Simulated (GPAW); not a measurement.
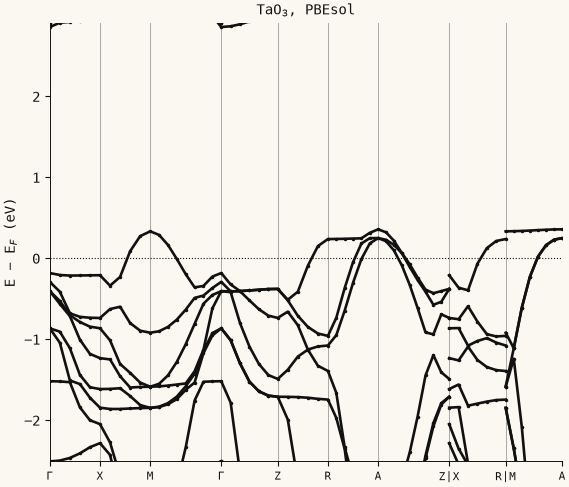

Band structure. Energies are counted from the Fermi level.

> Which Bravais lattice do the labels of the path belong to?

A primitive tetragonal lattice: the path Γ–X–M–Γ–Z–R–A–Z|X–R|M–A runs through the special points of its Brillouin zone.

This input was run:

```python
from ase import Atoms
from ase.dft.bandgap import bandgap
from ase.io import write
from ase.units import GPa
from gpaw import GPAW, PW, setup_paths

setup_paths.insert(0, '.')

atoms = Atoms(['Ta', 'O', 'O', 'O'],
              cell=[[4.1187581448, 0.0, 0.0],
                    [0.0, 4.1187581448, 0.0],
                    [0.0, 0.0, 3.661560993]],
              scaled_positions=[[0.5, 0.5, 0.5],
                                [0.5, 0.0, 0.5],
                                [0.5, 0.5, 0.0],
                                [0.0, 0.5, 0.5]],
              pbc=True)

calc = GPAW(mode=PW(800),
            xc='PBEsol',
            kpts={'size': (6, 6, 6), 'gamma': True},
            occupations={'name': 'fermi-dirac', 'width': 0.05},
            nbands=29,
            convergence={'density': 1e-05, 'energy': 1e-05},
            maxiter=150,
            txt='gpaw.txt')
atoms.calc = calc
energy = atoms.get_potential_energy()
forces = atoms.get_forces()
stress = atoms.get_stress()
calc.write('gs.gpw')
write('result.traj', atoms)
print(f'Energy: {energy:.6f} eV')
print('Forces (eV/A):')
print(forces.round(4))
print('Stress (GPa):', (stress / GPa).round(3))
print('Fermi level:', round(calc.get_fermi_level(), 4), 'eV')
print(f'Gap: {bandgap(calc)[0]:.4f} eV, direct: {bandgap(calc, direct=True)[0]:.4f} eV')

path = atoms.cell.bandpath('GXMGZRAZ,XR,MA', npoints=60, eps=1e-4)
bs_calc = calc.fixed_density(kpts=path, symmetry='off', nbands=44,
                             convergence={'bands': 'CBM+6.0', 'eigenstates': 1e-6}, txt='bands.txt')
bs = bs_calc.band_structure()
bs.write('bs.json')
print(f'Gap on the path: {bandgap(bs_calc)[0]:.4f} eV')
```

System: TaO₃, space group P4/mmm, 4 atoms in the cell.

Level of theory: PBEsol, PAW data sets generated in the run's folder for this functional, no spin polarisation, no spin-orbit coupling, 6×6×6 k mesh, 800 eV cutoff, Fermi-Dirac smearing of 0.05 eV; code GPAW 26.7.0.

> Does this material conduct, going by its bands?

A metal: 3 bands cross the Fermi level along this path.

> On which lines of the path do bands cross the Fermi level?

Bands cross the Fermi level on X–M, M–Γ, Z–R, R–A, A–Z, X–R and M–A, and not on Γ–X and Γ–Z.

An odd number of electrons without spin polarisation forces a metal. Spin-orbit coupling is left out, which matters for Ta. The k mesh is thin for a metal, so its Fermi level is uncertain. The cell is under a strain of +4 % (tetragonal). The cell comes from a database of computed structures, and whether it is the stable form of this composition wasn't checked. Bands are joined in order of energy, so crossings between the computed points show as kinks or gaps.

Cost: the PBEsol band structure behind this (4 atoms in its input) took 1.7 min (wall time) on one thread of Arm Neoverse V2. The host was shared, so the time is rough.
